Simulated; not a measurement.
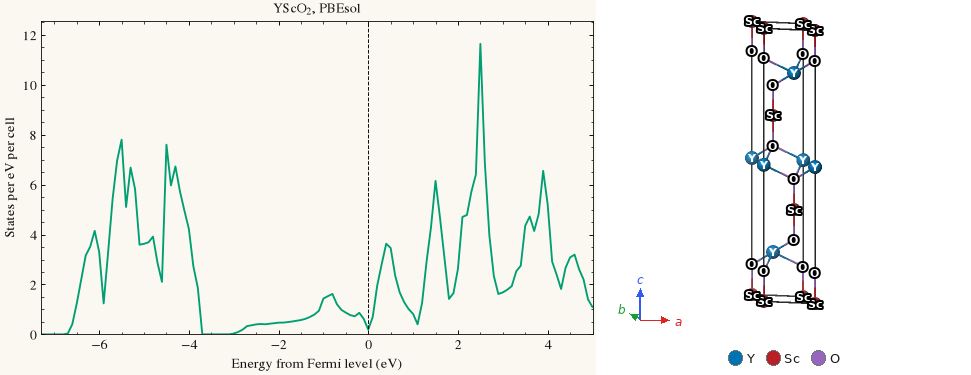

Density of states, beside the structure. Energies are counted from the Fermi level.

System: YScO$_{2}$, space group R-3m (No. 166), 4 atoms in the primitive cell.

Space group R-3m:H (No. 166). a = 3.587 Å, b = 3.587 Å, c = 18.395 Å, α = 90.00°, β = 90.00°, γ = 120.00°
```csv
atom,site,symmetry,x,y,z
Y,3b,-3m,0.6667,0.3333,0.8333
Sc,3a,-3m,0.0000,0.0000,0.0000
O,6c,3m,0.0000,0.0000,0.8900
```

PBEsol, built-in PAW, no spin polarisation, no spin-orbit coupling, 8×8×8 k mesh in the self-consistent step, 420 eV cutoff, Fermi-Dirac smearing of 0.05 eV.

What is the density of states at the Fermi level?

Answer. It is a metal. The density of states is about 0.45 per eV and cell at the Fermi level (mean within 0.1 eV) and changes fast nearby: within 0.3 eV it runs from 0.19 to 2.8 per eV and cell.

The density of states comes from the program's own step for it, whose mesh and broadening can differ from those of the self-consistent step. The bands overlap only a little at an even electron count, and semilocal functionals can close small gaps, so the real material need not be a metal. The PAW data sets were made with another functional. The cell is at −5 GPa in this functional. The cell comes from a database of computed structures, and whether it is the stable form of this composition wasn't checked.

The run behind this (4 atoms in its input) took 7.6 s on 2 threads of Arm Neoverse V1, with a peak memory of 0.43 GiB. Command: `dft run input.yaml --threads 2 --pin off --max-ram 5632MiB --backend cpu --events-out ev --progress --plain --runs-dir out`. The host was shared with other jobs. The program was a development build.
